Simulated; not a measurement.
# The valence band of EuAgSeF as photoemission sees it, part 2 of 5

Wanted: projected DOS of EuAgSeF, weighted into photoemission and X-ray emission spectra, at several levels of theory.

DFT, PBEsol, plane-wave PAW, default files, scalar-relativistic (the session's first sound run).

So far: The structure; The base run.

**2. The base run (continued)**

Maxima picked by a test of local sharpness, so broad peaks and shoulders can be missing; peaks within 0.45 eV of a curve's cut are left out. Valence peaks, by row:

```
photon energy (eV)  binding energy (eV)  height (% of the maximum within 13 eV)  main shell  its share (%)
              21.2                 7.05                                     100        F 2p          76.72
              21.2                  6.4                                   94.71        F 2p          49.48
              21.2                 5.95                                   91.16       Se 4p          44.03
              21.2                 5.35                                   85.31       Se 4p           46.2
              21.2                 2.65                                   91.58       Se 4p          79.44
              21.2                 0.15                                   65.44       Eu 4f           85.5
               150                25.35                                   4.611        F 2s          98.83
               150                 7.05                                   11.55        F 2p          96.23
               150                 0.15                                     100       Eu 4f           99.7
              1487                25.35                                   7.828        F 2s          91.56
              1487                 20.3                                   16.14       Eu 5p          97.77
              1487                18.05                                   17.22       Eu 5p          97.89
              1487                13.75                                   8.595       Se 4s          87.53
              1487                  5.8                                   27.91       Ag 4d          87.42
              1487                 5.25                                   31.16       Ag 4d          90.07
              1487                  2.7                                   12.91       Ag 4d          56.65
              1487                 0.15                                     100       Eu 4f          98.91
              2984                25.35                                   18.16        F 2s          87.61
              2984                 20.3                                   63.34       Eu 5p          98.67
              2984                18.05                                   67.71       Eu 5p          98.63
              2984                13.75                                   30.89       Se 4s          90.98
              2984                  5.8                                    49.3       Ag 4d          81.99
              2984                 5.25                                    54.3       Ag 4d          85.63
              2984                  2.7                                   25.37       Ag 4d          47.76
              2984                 0.15                                     100       Eu 4f          97.31
              9252                25.35                                   72.17        F 2s          80.04
              9252                 20.3                                   456.6       Eu 5p          99.21
              9252                18.05                                     489       Eu 5p             99
              9252                13.75                                   252.4       Se 4s          94.28
              9252                 5.85                                   97.57       Ag 4d          61.07
              9252                 5.25                                     100       Ag 4d          68.65
              9252                 2.65                                   61.22       Se 4p          56.32
              9252                 0.15                                   79.11       Eu 4f          84.37
```

The intensity has structure finer than the step of the table below, so its rows give means over 2.5 eV, whole bins alone (the curve runs from -27.0 to 1.43 eV). Peaks (eV: height): Ag L-beta2 -5.17: 100.0; Se K-beta valence -2.88: 100.0; Se K-beta valence, E along x -2.88: 101; Se K-beta valence, E along y -2.88: 101; Se K-beta valence, E along z -2.77: 97.8.

Shapes are the site's partial DOS without matrix elements, which overweights lines from ligand s bands. The intensity by emission energy less the core level's binding energy, zero at the Fermi level; means over each step; 7 of 10 lines; values in % of the unpolarised maximum:

```
emission energy less the core level's binding energy (eV)  Ag L-beta2  Se K-beta valence  Se K-beta valence, E along x  Se K-beta valence, E along y  Se K-beta valence, E along z  Se L3-N1     F K
                                                    -25.0       0.577              0.750                         0.768                         0.768                         0.712     0.519  0.0522
                                                    -22.5       0.759               1.02                          1.06                          1.06                         0.941     0.874  0.0991
                                                    -20.0        1.05               1.59                          1.69                          1.69                          1.39      1.92   0.410
                                                    -17.5        1.56               2.09                          2.17                          2.17                          1.92      5.23   0.516
                                                    -15.0        2.68               2.75                          2.65                          2.65                          2.94      44.3   0.229
                                                    -12.5        4.58               4.56                          4.41                          4.41                          4.86      42.4   0.449
                                                    -10.0        10.2               10.2                          9.93                          9.93                          10.8      4.80    1.91
                                                     -7.5        41.0               38.2                          37.2                          37.2                          40.2      3.02    57.1
                                                     -5.0        89.4               83.1                          84.5                          84.5                          80.3      4.08    12.1
                                                     -2.5        40.5               87.6                          89.1                          89.1                          84.4      1.60    1.42
                                                      0.0        11.4               27.5                          27.9                          27.9                          26.5      1.18   0.615
```

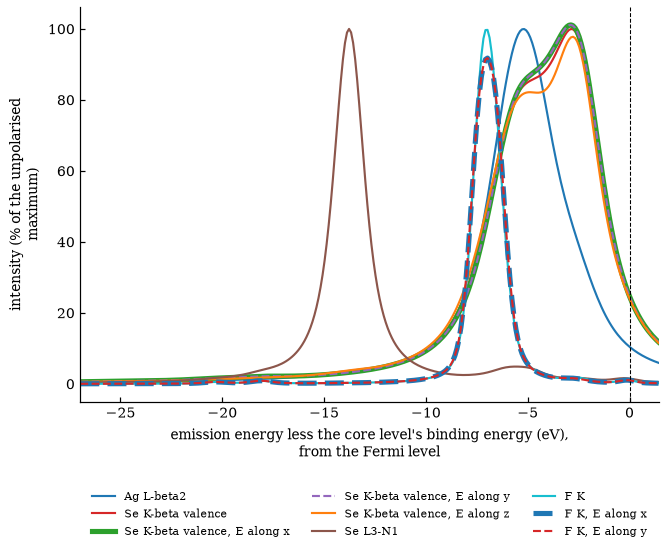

Intensity against emission energy less the core level's binding energy.

Sums over each group's atoms; left-over states aren't shared out by site. Site centres, by row:

| group | element | shell | occupied states | centre of occupied part (eV) | centre up to the window's top (eV) |
| --- | --- | --- | --- | --- | --- |
| Eu1 | Eu | 6s | 0.7226 | -9.861 | -2.378 |
| Eu1 | Eu | 5p | 11.7 | -19.23 | -19.23 |
| Eu1 | Eu | 5d | 2.481 | -8.458 | 0.5372 |
| Eu1 | Eu | 4f | 13.68 | -0.2557 | 0.1363 |
| Ag3 | Ag | 5s | 1.251 | -6.674 | -1.571 |
| Ag3 | Ag | 4d | 19.73 | -5.011 | -4.943 |
| Se5 | Se | 4s | 3.503 | -13.22 | -11.64 |
| Se5 | Se | 4p | 9.391 | -4.08 | -3.356 |
| F7 | F | 2s | 3.655 | -24.93 | -23.24 |
| F7 | F | 2p | 11.09 | -7.007 | -6.68 |

Recipe: projected DOS times atomic cross section and asymmetry factor (linear light, 0° from the polarisation), occupied states only, Fermi edge at 300 K, a Lorentzian width of 0.2 eV growing by 0.03 eV per eV of binding energy, and a resolution of 0.2 eV. Curves are cut 10 eV under the photon energy, above any shell that the free atom's threshold puts out of reach, or at the lower edge of the window: 11.2 eV at 21.2 eV, 27 eV at 150 eV, 27 eV at 1486.7 eV, 27 eV at 2984.3 eV and 27 eV at 9251.7 eV. A star in tables and legends marks shells that hold the states left over by the projection (0.4 % of the filled ones), a stand-in for orbitals that the files don't project on. Matrix elements of the solid and inelastic losses aren't modelled, nor non-dipole terms, which matter above 3 keV.

Share of each shell in the spectrum's area (%), by photon energy:

| shell | 21.2 eV | 150 eV | 1486.7 eV | 2984.3 eV | 9251.7 eV |
| --- | --- | --- | --- | --- | --- |
| Eu 5p | 0.0 | 1.9 | 20.8 | 38.2 | 62.1 |
| Eu 5d | 6.6 | 0.0 | 1.2 | 1.4 | 0.8 |
| Eu 4f | 5.7 | 61.0 | 24.1 | 11.0 | 1.7 |
| Ag 5s | 0.0 | 0.2 | 0.4 | 0.7 | 1.6 |
| Ag 4d | 20.4 | 2.2 | 36.0 | 27.6 | 9.1 |
| Se 4s | 0.0 | 2.1 | 4.3 | 7.4 | 14.2 |
| Se 4p | 42.7 | 2.0 | 6.4 | 7.3 | 5.1 |
| F 2s | 0.0 | 8.9 | 5.6 | 5.7 | 4.7 |
| F 2p | 24.5 | 21.7 | 0.8 | 0.4 | 0.1 |

Cross sections used, in Mb an electron:

```
shell  21.2 eV  150 eV  1486.7 eV  2984.3 eV  9251.7 eV
Eu 5p        -   0.031     0.0017     4.8e-4     3.8e-5
Eu 5d      2.6  0.0040     5.5e-4     9.7e-5     2.9e-6
Eu 4f     0.21    0.62     0.0022     1.7e-4     1.4e-6
Ag 5s    0.011  0.0095     2.7e-4     7.6e-5     7.7e-6
Ag 4d      1.9   0.038     0.0021     2.6e-4     4.9e-6
Se 4s        -   0.040     0.0011     2.8e-4     2.4e-5
Se 4p      2.0   0.021     6.9e-4     1.3e-4     4.9e-6
 F 2s        -    0.17     0.0014     2.2e-4     8.0e-6
 F 2p      2.0    0.16     1.3e-4     1.0e-5     1.2e-7
```

At the Fermi level the DOS is 7.65 states/eV a cell, and on the broadened curves Eu 4f holds 95 % of the total there.

**3. With spin–orbit coupling**

This step: DFT, PBEsol, plane-wave PAW, default files, with spin-orbit coupling.

Spin–orbit coupling splits and shifts levels of heavy atoms, so the bands are solved again with spinors.

Input file input.yaml:

```yaml
crystal:
  lattice:
    - [4.15427, 0.0, 0.0]
    - [0.0, 4.15427, 0.0]
    - [0.0, 0.0, 9.2183]
  atoms:
    - { symbol: Eu, position: [0.0, 0.5, 0.65242], spin: 7.0, spin_axis: [0, 0, 1] }
    - { symbol: Eu, position: [0.5, 0.0, 0.34758], spin: 7.0, spin_axis: [0, 0, 1] }
    - { symbol: Ag, position: [0.5, 0.5, 0.0] }
    - { symbol: Ag, position: [0.0, 0.0, 0.0] }
    - { symbol: Se, position: [0.5, 0.0, 0.8032] }
    - { symbol: Se, position: [0.0, 0.5, 0.1968] }
    - { symbol: F, position: [0.5, 0.5, 0.5] }
    - { symbol: F, position: [0.0, 0.0, 0.5] }
magnetization:
  noncollinear: true
  spin_orbit: true
kpoints:
  mp_grid: { grid: [6, 6, 4] }
  band_path:
    path:
      - [[0.0, 0.0, 0.0], [0.0, 0.5, 0.0], [0.5, 0.5, 0.0], [0.0, 0.0, 0.0], [0.0, 0.0, 0.5], [0.0, 0.5, 0.5], [0.5, 0.5, 0.5], [0.0, 0.0, 0.5]]
      - [[0.0, 0.5, 0.0], [0.0, 0.5, 0.5]]
      - [[0.5, 0.5, 0.0], [0.5, 0.5, 0.5]]
    npoints: 10
scf:
  occupations: { method: fermi_dirac, width: 0.02 }
  n_extra_bands: 40
hamiltonian:
  xc: pbesol
  pseudopotentials: { kind: paw_fr }
output:
  forces: true
  stress: true
  dos:
    projected: true
    de: 0.05
    e_range: [-28, 12]
    nscf_kmesh: { grid: [10, 10, 6] }
    method: { smearing: { sigma: 0.08, scheme: gaussian } }
  fatbands: true
```

Started as:

```console
$ dft run input.yaml --threads 4 --pin off --max-ram 8192MiB --backend cpu --events-out ev --progress --plain --runs-dir out
```

Numbers of over 12 decimals in the logs are rounded to 6 here.

Output:

```text
Warning: output.stress: scf.convergence.dr2_threshold = 1e-7 eV (the SCF's general default) is looser than the 8e-10 eV advised for a printed stress (1e-10 eV for each atom of the cell: 8). What an SCF threshold leaves in a stress goes as its square root, and in the free energy as the threshold itself, and one threshold admits the most on a small cell: [figures from the program's tests cut] Set scf.convergence.dr2_threshold to 8e-10 eV or tighter. The threshold is an SCF's pass mark: one that does not reach it within its budget of iterations ends unconverged, or closes short of it on a stop that the run arms, and scf.convergence.dr2_threshold's page says what that costs each kind of run
[...]
Crystal: 8 atoms, lattice volume = 159.089 Å³
Basis set: ecut = 420 eV, 3071 PW (Γ), exchange–correlation on 60×60×128 points (8 copies of the dense FFT grid, shifted against one another)
Bands: 158, of which v1, the nominal top of the filled ones, is band 118 counted from 1 (117 counted from 0)
Symmetry: 8 space group operations + 8 with time reversal
[...]
k-points: 30 of 144 (time reversal used)
Projection manifold: j_resolved (fully-relativistic pseudo-atomic orbitals)
[...]
Starting moments: Σ|m| = 14 μB on 2 of 8 sites
[...]
SCF iter   1: F=—  HF=-44989.679227 eV  |F-HF|=—  |Δ(HF+E_count)|=         —  Δρ=5.77e-1  dr2=2.47e3  dr2_m=9.08e0  ethr=3.10e-3  |M|=1.02e1 ∫|m|=1.02e1 μB  |m|>n=0.0e0 m-floor=0.0e0 τ_xc=0.0e0 mc-row=0.0e0  β_m=0.30  ⟨swp⟩=11.0  Hψ=30589  notcnv=0  defer=82
[...]
spin=Noncollinear: Kerker preconditioning applied to the charge; magnetization (m_x, m_y, m_z) channels mix plain (no charge-response kernel on spin).
SCF iter   2: F=—  HF=-44893.711100 eV  |F-HF|=—  |Δ(HF+E_count)|=    9.60e1  Δρ=3.79e-1  dr2=1.28e2  dr2_m=5.24e1  ethr=3.10e-3  |M|=1.37e1 ∫|m|=1.39e1 μB  |m|>n=0.0e0 m-floor=0.0e0 τ_xc=2.6e-3 mc-row=0.0e0  β_m=1.00  ⟨swp⟩=8.3  Hψ=15088  notcnv=0  defer=821
[...]
spin=Noncollinear: Resta preconditioning applied to the charge; magnetization (m_x, m_y, m_z) channels mix plain (no charge-response kernel on spin).
SCF iter   3: F=—  HF=-44868.795925 eV  |F-HF|=—  |Δ(HF+E_count)|=    2.49e1  Δρ=2.75e-1  dr2=3.74e2  dr2_m=1.91e1  ethr=3.10e-3  |M|=7.86e0 ∫|m|=8.07e0 μB  |m|>n=6.6e-4 m-floor=8.0e-4 τ_xc=1.6e-3 mc-row=8.0e-4  β_m=0.30  ⟨swp⟩=4.3  Hψ=11003  notcnv=0  defer=939
[...]
SCF iter   7: F=—  HF=-44853.200162 eV  |F-HF|=—  |Δ(HF+E_count)|=    5.25e0  Δρ=5.51e-2  dr2=4.92e0  dr2_m=6.38e-1  ethr=3.10e-3  |M|=1.39e1 ∫|m|=1.41e1 μB  |m|>n=6.9e-5 m-floor=6.9e-5 τ_xc=3.4e-3 mc-row=6.9e-5  β_m=0.30  ⟨swp⟩=4.2  Hψ=8280  notcnv=0  defer=1045
[...]
spin-set hold released at iteration 7 (site moments contracting): the magnetisation degrees of freedom join the quasi-Newton model from the next iteration; the mixer history was flushed
SCF iter   8: F=—  HF=-44854.114665 eV  |F-HF|=—  |Δ(HF+E_count)|=   9.15e-1  Δρ=2.56e-2  dr2=1.23e0  dr2_m=1.00e-1  ethr=3.10e-3  |M|=1.39e1 ∫|m|=1.40e1 μB  |m|>n=0.0e0 m-floor=0.0e0 τ_xc=2.0e-3 mc-row=0.0e0  β_m=0.48  ⟨swp⟩=3.9  Hψ=8217  notcnv=0  defer=1053
[...]
SCF iter  20: F=-44855.939756 eV  HF=-44855.939756 eV  |F-HF|=7.57e-9  |Δ(HF+E_count)|=   8.48e-8  Δρ=2.50e-6  dr2=1.13e-8  dr2_m=1.41e-9  ethr=8.47e-11  |M|=1.38e1 ∫|m|=1.40e1 μB  |m|>n=0.0e0 m-floor=0.0e0 τ_xc=1.2e-3 mc-row=0.0e0  ⟨swp⟩=16.0  Hψ=37963  notcnv=0
SCF 1 converged in 20 iterations: F = -44855.939756 eV  dr2 = 1.13e-8
[...]
NSCF: frozen V_eff on 93 k-points
[...]
SCF converged after 20 iterations
Magnetization: |M| = 13.8212 μB,  M = (+0.0000, +0.0000, +13.8212) μB
Absolute magnetization: 13.9551 μB (∫|m|, with the PAW one-centre terms)
  site 0: m = (-0.0000, -0.0000, +6.6028) μB, |m| = 6.6028 μB  (R = 1.03 Å)
  site 1: m = (-0.0000, +0.0000, +6.6028) μB, |m| = 6.6028 μB  (R = 1.03 Å)
  site 2: m = (+0.0000, +0.0000, +0.0050) μB, |m| = 0.0050 μB  (R = 1.14 Å)
  site 3: m = (-0.0000, +0.0000, +0.0050) μB, |m| = 0.0050 μB  (R = 1.14 Å)
  site 4: m = (+0.0000, +0.0000, -0.0104) μB, |m| = 0.0104 μB  (R = 1.14 Å)
  site 5: m = (-0.0000, +0.0000, -0.0104) μB, |m| = 0.0104 μB  (R = 1.14 Å)
  site 6: m = (-0.0000, -0.0000, -0.0043) μB, |m| = 0.0043 μB  (R = 1.03 Å)
  site 7: m = (-0.0000, +0.0000, -0.0043) μB, |m| = 0.0043 μB  (R = 1.03 Å)
Free energy (F): -44855.939756 eV
[...]
Internal energy: -44855.932113 eV  (E = F + TS)
E sigma→0 (E₀):  -44855.935934 eV
Entropy (-TS):   -0.007643 eV (-0.955 meV/atom)
Fermi energy:    12.853288 eV
[...]
--- Forces (eV/Å), atoms counted from 1 ---
  atom   1  Eu     0.00000000     0.00000000     0.15352219
  atom   2  Eu     0.00000000    -0.00000000    -0.15352219
  atom   3  Ag     0.00000000     0.00000000     0.00000000
  atom   4  Ag     0.00000000     0.00000000     0.00000000
  atom   5  Se    -0.00000000    -0.00000000    -0.28284662
  atom   6  Se    -0.00000000     0.00000000     0.28284662
  atom   7  F      0.00000000     0.00000000     0.00000000
  atom   8  F      0.00000000     0.00000000     0.00000000
  max |Σ_I F_I| component: 1.15e-17 eV/Å
--- Stress (GPa, compression-positive) ---
       -3.240403       0.000000       0.000000
        0.000000      -3.240403       0.000000
        0.000000       0.000000      -2.359713
  P = ⅓ Tr σ = -2.9468 GPa (-29.468 kbar)
--- Band table (eV; the first three rows and the last of 30) ---
  k-point 0: bands = [... 114 lower, 12.5938, 12.6326, 12.6475, 12.6534, 12.7701, 12.8594, 13.8395, 14.0188, ... 36 higher]
  k-point 1: bands = [... 114 lower, 12.6008, 12.6343, 12.6455, 12.6462, 12.7851, 12.8485, 13.7806, 13.8688, ... 36 higher]
  k-point 2: bands = [... 114 lower, 12.6370, 12.6425, 12.6935, 12.8131, 12.8238, 12.8549, 13.5875, 13.7275, ... 36 higher]
  k-point 29: bands = [... 114 lower, 12.7674, 12.7674, 12.7737, 12.7737, 14.0857, 14.0857, 14.3646, 14.3646, ... 36 higher]
```

It took 14 min on 4 threads of Arm Neoverse V1, shared host; peak memory 3.2 GiB.

This step gave:

```
free energy             : -44855.9398 eV
energy at zero smearing : -44855.9359 eV
smearing term TS        : 0.007643 eV
Fermi energy            : 12.85 eV
magnetization           : 13.82 μB
absolute magnetization  : 13.96 μB
symmetry operations     : 8
pressure                : -2.947 GPa
DOS at the Fermi level  : 10.24 states/eV/cell
```

The electronic bands at the labelled points (eV, zero at the Fermi level; # counts the bands kept):

```csv
point,#55,#56,#57,#58,#59,#60,#61,#62
Γ,-0.26,-0.22,-0.20,-0.20,-0.08,0.01,0.99,1.17
X,-0.13,-0.13,-0.06,-0.06,0.58,0.58,0.75,0.75
M,-0.08,-0.08,-0.08,-0.08,0.95,0.95,1.27,1.27
Γ,-0.26,-0.22,-0.20,-0.20,-0.08,0.01,0.99,1.17
Z,-0.21,-0.21,-0.16,-0.04,-0.03,0.00,0.74,0.88
R,-0.10,-0.10,-0.06,-0.06,0.66,0.66,0.78,0.78
A,-0.08,-0.08,-0.08,-0.08,1.24,1.24,1.51,1.51
Z,-0.21,-0.21,-0.16,-0.04,-0.03,0.00,0.74,0.88
jump to X,-0.13,-0.13,-0.06,-0.06,0.58,0.58,0.75,0.75
R,-0.10,-0.10,-0.06,-0.06,0.66,0.66,0.78,0.78
jump to M,-0.08,-0.08,-0.08,-0.08,0.95,0.95,1.27,1.27
A,-0.08,-0.08,-0.08,-0.08,1.24,1.24,1.51,1.51
```

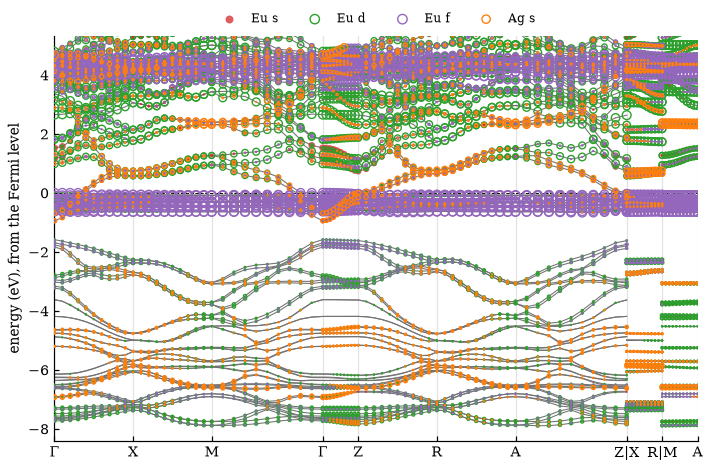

Electronic bands along the path; dots are coloured as in the legend, and their area grows with the weight.

Simulated valence spectra by photon energy, shown to 13 eV, since a deeper line would dwarf them at some energies; the 100 % can be that line's tail at the edge; this run's widths, added to any smearing of the DOS itself: Gaussian 0.15 eV, Lorentzian 0.2 eV. The intensity by binding energy, zero at the Fermi level; values in % of the maximum within 13 eV:

| binding energy (eV) | 21.2 eV | 150 eV | 1486.7 eV | 9251.7 eV |
| --- | --- | --- | --- | --- |
| 0 | 11.7 | 48.9 | 49.0 | 27.1 |
| 2 | 22.8 | 1.77 | 7.23 | 21.7 |
| 4 | 27.9 | 1.17 | 12.0 | 29.2 |
| 6 | 93.6 | 4.38 | 44.7 | 99.4 |
| 8 | 16.8 | 2.26 | 1.62 | 4.52 |
| 10 | 0.873 | 0.117 | 0.282 | 1.24 |
| 12 | - | 0.0661 | 0.255 | 2.46 |

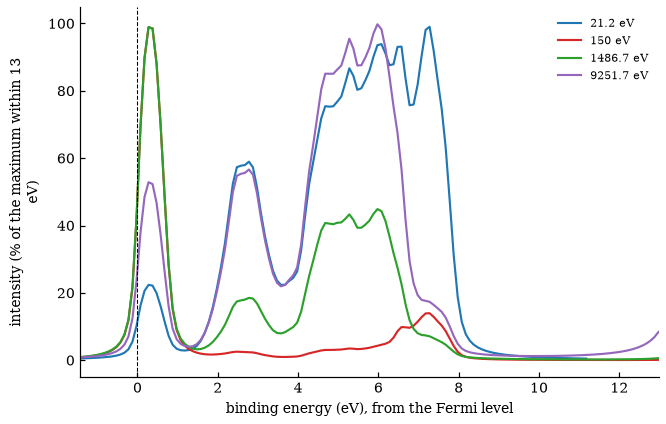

Intensity, plotted against binding energy.

Spectra as before, but with a recipe of its own (widths, and in some runs the light), which changes peak heights and what is resolved: Gaussian 0.15 eV, Lorentzian 0.2 eV plus 0 times the binding energy, unpolarised light, analyser at 60°, Fermi edge at 300 K; some photon energies differ too.

The two runs compared:

```csv
quantity,this run,base run,difference
DOS at the Fermi level (states/eV/cell),10.239,7.6471,2.59
```

(Part 2 of 5 ends here.)

[Logs are printed without paths, hosts, clocks, repeated set-up lines and the standing remarks that a program may print on its own settings, such as how far it seeks lower states.]

[Hosts, paths, dates, database ids (printed as entryN), source tags and the programs' standing remarks are cut or masked in the printed files.]

[Maps of the electrostatic potential energy from the program leave out the sawtooth potential of an applied field or a dipole correction, so their vacuum need not be flat; work functions include it.]

[Peak lists hold at most the 14 tallest peaks of each spectrum; further lines can be left out.]
